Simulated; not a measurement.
# Run report: Li24Nb6O23, single-point calculation (part 1 of 2)

Li24Nb6O23 (defect cell, 53 atoms in the cell), computed with DFT PBE, scalar-relativistic, plane waves, PAW, spin-polarised.

The structure derives from a Materials Project entry.

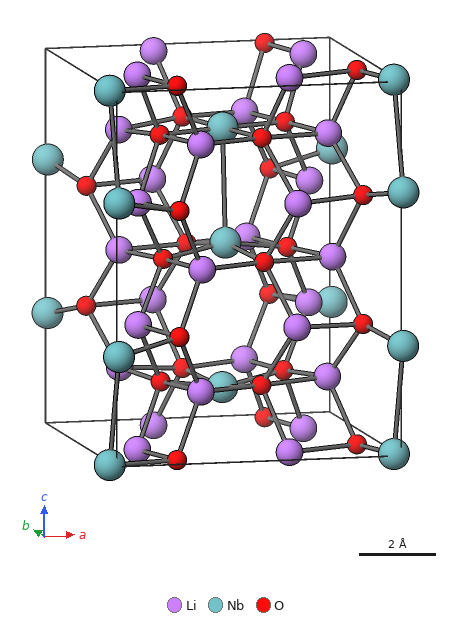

*The input geometry (ball-and-stick view of the cell of the calculation, seen slightly off an axis). An atom can appear more than once, as a periodic image.*

## The input
```yaml
crystal:
  lattice:
    - [7.732884, 0.0, 0.0]
    - [0.0, 7.732884, 0.0]
    - [0.0, 0.0, 10.000422]
  atoms:
    - { symbol: Li, position: [0.1607314613, 0.3527489848, -0.0003247837] }
    - { symbol: Li, position: [0.1564750368, 0.3240534751, 0.3362661919] }
    - { symbol: Li, position: [0.6581405079, 0.835951669, 0.1696678356] }
    - { symbol: Li, position: [0.1552924448, 0.3220212799, 0.6630164574] }
    - { symbol: Li, position: [0.6648326097, 0.8292613681, 0.4983871785] }
    - { symbol: Li, position: [0.6596249428, 0.837536916, 0.8315557389] }
    - { symbol: Li, position: [0.3451326447, 0.8601221957, -0.0002967276], spin: 0.01 }
    - { symbol: Li, position: [0.8281296597, 0.3499240166, 0.1756857269] }
    - { symbol: Li, position: [0.3375095174, 0.8397232951, 0.3384258113] }
    - { symbol: Li, position: [0.8404130314, 0.3254323946, 0.4985108808] }
    - { symbol: Li, position: [0.3360058363, 0.8400183501, 0.660228558] }
    - { symbol: Li, position: [0.8314723716, 0.3488695098, 0.8260568433] }
    - { symbol: Li, position: [0.650124058, 0.1698693724, 8.84167e-05] }
    - { symbol: Li, position: [0.1743781507, 0.6559293573, 0.1839370256], spin: 0.01 }
    - { symbol: Li, position: [0.6724722847, 0.1523221112, 0.3345686807] }
    - { symbol: Li, position: [0.1710686141, 0.6493187862, 0.4981213136] }
    - { symbol: Li, position: [0.6751945861, 0.1497942634, 0.665610949] }
    - { symbol: Li, position: [0.17184306, 0.6573982276, 0.8185501662], spin: 0.01 }
    - { symbol: Li, position: [0.3382080195, 0.1706751996, 0.1704161495] }
    - { symbol: Li, position: [0.8255743381, 0.6730599471, -0.0005021325], spin: 0.01 }
    - { symbol: Li, position: [0.3399232204, 0.1584775919, 0.4982079137] }
    - { symbol: Li, position: [0.8418356815, 0.663127534, 0.3367874658] }
    - { symbol: Li, position: [0.3376028841, 0.1681822995, 0.8313007602] }
    - { symbol: Li, position: [0.8445506705, 0.6642126312, 0.6619438769] }
    - { symbol: Nb, position: [-0.0145437487, 0.0420050452, 0.0002122101], spin: 0.06 }
    - { symbol: Nb, position: [0.0039499582, -0.0135719324, 0.294926879], spin: 0.01 }
    - { symbol: Nb, position: [0.4974499516, 0.5037534656, 0.1391054928], spin: -0.15 }
    - { symbol: Nb, position: [0.004728006, -0.0140782371, 0.7050057183], spin: 0.01 }
    - { symbol: Nb, position: [0.5048162628, 0.4898541623, 0.526578274], spin: -0.16 }
    - { symbol: Nb, position: [0.4982858891, 0.5027755125, 0.8325072018], spin: 0.02 }
    - { symbol: O, position: [0.5751327175, 0.2672868524, 0.1698034966], spin: 0.01 }
    - { symbol: O, position: [0.0814598355, 0.753655692, 0.3393196477], spin: 0.02 }
    - { symbol: O, position: [0.5813027253, 0.2520083848, 0.5003804786], spin: 0.01 }
    - { symbol: O, position: [0.0828778471, 0.7535176467, 0.6597568738], spin: 0.02 }
    - { symbol: O, position: [0.575971459, 0.2622894842, 0.8312723211], spin: -0.03 }
    - { symbol: O, position: [0.2606672283, 0.4252477281, 0.1703113612], spin: 0.01 }
    - { symbol: O, position: [0.7550947062, 0.9348460304, 0.0003410996], spin: 0.01 }
    - { symbol: O, position: [0.2664387012, 0.412859863, 0.4990833952], spin: 0.01 }
    - { symbol: O, position: [0.7660531937, 0.9145219148, 0.3320436469] }
    - { symbol: O, position: [0.2571945837, 0.4244363969, 0.8296291726], spin: -0.02 }
    - { symbol: O, position: [0.7671754823, 0.9133642577, 0.6669961402] }
    - { symbol: O, position: [0.2339649588, 0.0894943739, 0.0005779093], spin: 0.01 }
    - { symbol: O, position: [0.2380870458, 0.0715673827, 0.3310427808] }
    - { symbol: O, position: [0.7329993875, 0.5838989191, 0.1678629219], spin: 0.01 }
    - { symbol: O, position: [0.2384016268, 0.0716070485, 0.6681030615] }
    - { symbol: O, position: [0.7421294777, 0.566853258, 0.4989334563], spin: 0.01 }
    - { symbol: O, position: [0.7377410527, 0.5837056262, 0.831527402], spin: -0.02 }
    - { symbol: O, position: [0.9137593061, 0.2747876511, 0.0008429118], spin: 0.03 }
    - { symbol: O, position: [0.4169857493, 0.7420024609, 0.1643018148], spin: 0.01 }
    - { symbol: O, position: [0.9232539861, 0.2274733424, 0.327550952], spin: 0.01 }
    - { symbol: O, position: [0.4281985576, 0.7286489052, 0.4984643062], spin: 0.01 }
    - { symbol: O, position: [0.9233275264, 0.2266330802, 0.671950151], spin: 0.01 }
    - { symbol: O, position: [0.4173455178, 0.7436538589, 0.8360681351], spin: -0.01 }
magnetization:
  spin_polarized: true
basis:
  ecutwfc: 420
  fft_grid_basis: typed
kpoints:
  mp_grid: { grid: [2, 2, 1] }
hamiltonian:
  xc: pbe
  pseudopotentials: { kind: paw }
scf:
  occupations: { method: gaussian, width: 0.05 }
  n_extra_bands: 19
output:
  forces: true
  stress: false
  eigenvalues: true
  bader: false
  write_density: false
  volumetric_format: npy
  populations: true
  band_densities:
    - { e_range: [-0.78, -0.17] }
    - { e_range: [0.17, 0.78] }
    - { e_range: [-0.65, -0.15] }
  dos:
    e_range: [-30, 8]
    de: 0.02
    method: { smearing: { sigma: 0.03, scheme: gaussian } }
    projected: { site_lists: { Li: [Li], Nb: [Nb], O: [O] } }
checkpoint:
  read: start.run
  write: ck
  compress: false
  write_wavefunctions: false
  write_every: 100000
```

Run as:
```bash
dft run input.yaml --threads 4 --pin off --max-ram 10240MiB --backend cpu --events-out ev --progress --plain --runs-dir out
```

## The program's output
```
Warning: the band count 163 (scf.n_extra_bands) hosts the net moment |M| = 0.0600 μB (N_el = 288) but caps the reachable moment at 2·n_bands − N_el = 38.0000 μB, below the 198 bands that the automatic rule leaves for it — a moment growing past the seed, or the majority channel's smearing tail, pins there with fewer empty majority states than that count leaves; raise or omit scf.n_extra_bands unless the cap is intended
Warning: checkpoint.read: spin seed differs: saved 4d6c6fad492b…, current b20cb026541f…; the loaded state replaces the seed-built initial guess (but the starting_ns of a DFT+U solve that opens without the state's occupation matrices), so the run may converge into the producing seed's basin, or, where the symmetry group that follows from this deck's starting moments and starting_ns does not hold the saved magnetisation, lose that magnetisation at its first build. Where atoms have moved since the state was saved, this difference can also decide whether moments are moved with them. A self-consistent run of this deck without the state starts from its starting moments and, under a DFT+U term, its starting_ns
scf.n_extra_bands = 19 over 144 filled bands (N_el = 288.0): the run solves 163 bands
Engine: dft, aarch64-unknown-linux-gnu
Pseudopotentials: kind: paw
Pseudopotential: Li, paw, valence charge 3, recommended cutoff 420 eV (normal), Li.paw
Pseudopotential: Nb, paw, valence charge 13, recommended cutoff 420 eV (normal), Nb.paw
Pseudopotential: O, paw, valence charge 6, recommended cutoff 420 eV (normal), O.paw
Functional definition: PBE
  parameter kappa = 0.804
  parameter beta = 0.06672455060314922
  exchange = pbe_x(kappa = kappa, mu = beta*pi^2/3)
  correlation = pbe_c(beta = beta)
Crystal: 53 atoms, lattice volume = 598.000 Å³
Basis set: ecut = 420 eV, 11677 PW (Γ), exchange–correlation on 108×108×144 points (8 copies of the dense FFT grid, shifted against one another)
Bands: 163, of which v1, the nominal top of the filled ones, is band 144 counted from 1 (143 counted from 0)
Symmetry: 1 space group operations
Space group: P1 (ITA 1), of the structure as read, at distance tolerance 8.4e-5 Å
Magnetic group: BNS 1.1 (UNI 1), of the structure as read, at distance tolerance 8.4e-5 Å
k-points: 4
Non-local potential: Li, projectors of the file, l = 0: 3, l = 1: 2, l = 2: 1
Non-local potential: Nb, projectors of the file, l = 0: 3, l = 1: 2, l = 2: 2, l = 3: 1
Non-local potential: O, projectors of the file, l = 0: 2, l = 1: 2, l = 2: 1
PAW form: soft (Blöchl's): semilocal exchange-correlation on the pseudo side does not see the compensation charge
PAW one-centre angular grid: Li, 110 points (default); XC on 64 Gauss nodes
PAW one-centre angular grid: Nb, 590 points (default); XC on 64 Gauss nodes
PAW one-centre angular grid: O, 110 points (default); XC on 64 Gauss nodes
Initial density: read from a saved state, or passed on in memory by an earlier SCF of this step, an earlier step, the calling program or the single point that the run made first
Stability of the state it starts from, as read at its close in the collinear treatment: not read negative (Ritz values of 1 − χ₀K, real part plus size of imaginary part, from 0.97 to 1.0, by its mixing steps under no symmetry); its run was given moments
Starting moments: Σ|m| = 0.72 μB on 29 of 53 sites; this step starts from the density that it was given
Initial wavefunctions: pseudopotential atomic-orbital guess
Functional: x = pbe(κ = 0.804, μ = 0.2195149727645171), c = pbe(β = 0.06672455060314922)
iter 1 solved again at ethr=1.25e-7 eV; its pass at ethr=3.10e-3 eV (dr2=3.60e-4 eV) is discarded
SCF iter   1: F=—  HF=-45330.466241 eV  |F-HF|=—  |Δ(HF+E_count)|=         —  Δρ=7.38e-7 (↑7.25e-7 ↓7.38e-7)  dr2=1.90e-8  dr2_m=1.36e-10  M=0.000 μB ∫|m|=2.281 μB  β_m=0.30  ethr=1.25e-7  ⟨swp⟩=3.1  Hψ=8367  notcnv=0
eigensolver tolerance schedule: the retry pair's looser diagonalisation over-reported the residual by 18957.57 of it (diagonalisation noise at 3.25 of the residual, at the tolerance the schedule requests for it); recorded, not acted on — ethr = c·dr2/N_el stays at c = 1.0e-1
preconditioner: auto → Resta (q_TF=auto, 2.415 Å⁻¹)  ε∞=6.3  [insulator: Δε(μ)=0.356 eV  Ē_g=9.144 eV  σ=0.050 eV  W_gap=1.00  n_scr=134 (ndim 8)  ℏωp=21.0 eV  f_vac=0.050  D(μ)=0.00/eV (n_scr^D=0)  ε∞_Penn≈6.3]
spin=Collinear: Resta preconditioning applied to the charge; magnetization (m = ρ↑ − ρ↓) channel mixes plain (no charge-response kernel on spin).
SCF iter   2: F=—  HF=-45330.467047 eV  |F-HF|=—  |Δ(HF+E_count)|=   8.06e-4  Δρ=3.63e-7 (↑3.26e-7 ↓3.63e-7)  dr2=3.91e-9  dr2_m=9.17e-11  M=-0.000 μB ∫|m|=2.281 μB  β_m=0.37  ethr=6.59e-12  ⟨swp⟩=6.6  Hψ=5075  notcnv=0
SCF iter   3: F=-45330.467047 eV  HF=-45330.467047 eV  |F-HF|=8.44e-10  |Δ(HF+E_count)|=  8.22e-10  Δρ=2.05e-7 (↑2.05e-7 ↓2.05e-7)  dr2=1.61e-9  dr2_m=4.92e-11  M=0.000 μB ∫|m|=2.281 μB  ethr=1.36e-12  ⟨swp⟩=1.0  Hψ=3360  notcnv=0
SCF 1 converged in 3 iterations: F = -45330.467047 eV  dr2 = 1.61e-9
  greatest PAW one-centre occupation: 1.000 electrons in one spin orbital (limit 2), on the Li atom at site 13 (counted from 0), in its partial waves of l = 0
NSCF: frozen V_eff on 4 k-points
SCF converged after 3 iterations
Magnetization: 0.0000 μB (144.0000 up, 144.0000 down)
Absolute magnetization: 2.2925 μB (∫|ρ↑−ρ↓|, with the PAW one-centre terms)
Spin contamination: 0.9979 ħ² per cell (⟨S²⟩ above its minimum at these occupations)
Per-site moments (μB) at R_I (Å): [(0.0008293080067770502, 0.7993924192976026), (0.00016172857648696256, 0.8060000296604474), (-6.087887162058941e-5, 0.7937072952509582), (5.950759414344165e-5, 0.8008919637761627), (-1.228937357371861e-5, 0.8056539780341898), (1.88098069365241e-5, 0.7981339060946585), (0.005797119803618189, 0.8041997431823329), (0.00015832424494232141, 0.7981847107198449), (0.00013188572093986614, 0.8031583228877648), (0.00046539556416675445, 0.8153696085719149), (3.051877693147221e-5, 0.8023104343771795), (0.00029758177164317963, 0.8012593684553031), (0.00014844869592279652, 0.7923533242402138), (0.008962482053435477, 0.7719320365223776), (0.00010078719005924353, 0.808420676317376), (0.0009161834772088019, 0.7884184670921229), (-2.2249135631175046e-5, 0.8092506449451357), (0.010157471097885461, 0.7769353106936895), (-6.433029462488607e-5, 0.8006203485591922), (0.011532536692275412, 0.7999096787783295), (-1.4783507972642462e-5, 0.8111121851723421), (5.347490714041243e-5, 0.8017866595261529), (7.777363279078238e-5, 0.8051416985888298), (-6.73540809835953e-5, 0.8095471016712005), (0.05703072112627726, 0.7769596154942786), (0.005323955994877647, 0.8037237359789274), (-0.15060750669098474, 0.8024773065802738), (0.006488798024375482, 0.8040822739877957), (-0.1617906003603365, 0.8039634727992344), (0.019394838011434767, 0.8061534950739299), (0.009054227722705564, 0.802451433467106), (0.01780094024002739, 0.7719320365223776), (0.009493942338601949, 0.8042422788099396), (0.016800107375663835, 0.7769353106936895), (-0.02794250294270082, 0.7923533242402138), (0.012456364962885219, 0.7876344453914094), (0.012413883404127211, 0.8104233945121398), (0.009778834453814571, 0.8070691544406122), (-0.00013670186961807124, 0.7937072952509582), (-0.019433629028652127, 0.7927275439812966), (-0.00034357180752616744, 0.7981339060946585), (0.0129998033107241, 0.8070422558941653), (0.00026608999788270844, 0.8006203485591922), (0.012539290551359689, 0.8024773065802738), (-3.753321587511642e-5, 0.8023104343771795), (0.009887103401846682, 0.8017866595261529), (-0.01569835461129788, 0.7999096787783295), (0.025375895788919866, 0.7769596154942786), (0.013838876964813883, 0.8088481606341006), (0.009821099838662714, 0.7981847107198449), (0.009603834557882425, 0.8031583228877648), (0.010071277880323753, 0.8008919637761627), (-0.012718871975369164, 0.8041997431823329)]
Free energy (F): -45330.467047 eV
Harris-Foulkes:  -45330.467047 eV  (|F-HF|=8.44e-10)
Internal energy: -45330.467047 eV  (E = F + TS)
E sigma→0 (E₀):  -45330.467047 eV
Entropy (-TS):   -0.000000 eV (-0.000 meV/atom)
Fermi energy:    6.826864 eV
--- Per-component energies (eV) ---
  E_band       = -3555.992248
  E_kinetic    = 6942.189458
  E_local      = -20192.910813  (includes V_loc(G=0)·N_el)
  E_nonlocal   = 1007.361896
  E_hartree    = 7123.558107
  E_xc         = -3025.934881
  E_vxc        = -3797.036369  (∫ρ·V_xc dr)
  E_paw        = -22573.775857  (= ΣΔE_a)
  E_vpaw       = -1762.769375  (= ΣTr[D̂ρ^β])
  E_aug_tail   = 0.056579  (compensation charges beyond the density's cutoff)
  E_ewald      = -14611.011536
  E_smearing   = -0.000000  (= −TS)
  E_closure    = 0.000000  (closes the sum)
  Σ components = -45330.467047   (vs F -45330.467047, Δ=0.00e0)
```

The run behind this (53 atoms in its input, 3 SCF iterations) took 55 s (wall time) on 4 threads of Arm Neoverse V2, with a peak memory of 2.7 GiB. The machine was shared, and the program was a development build.
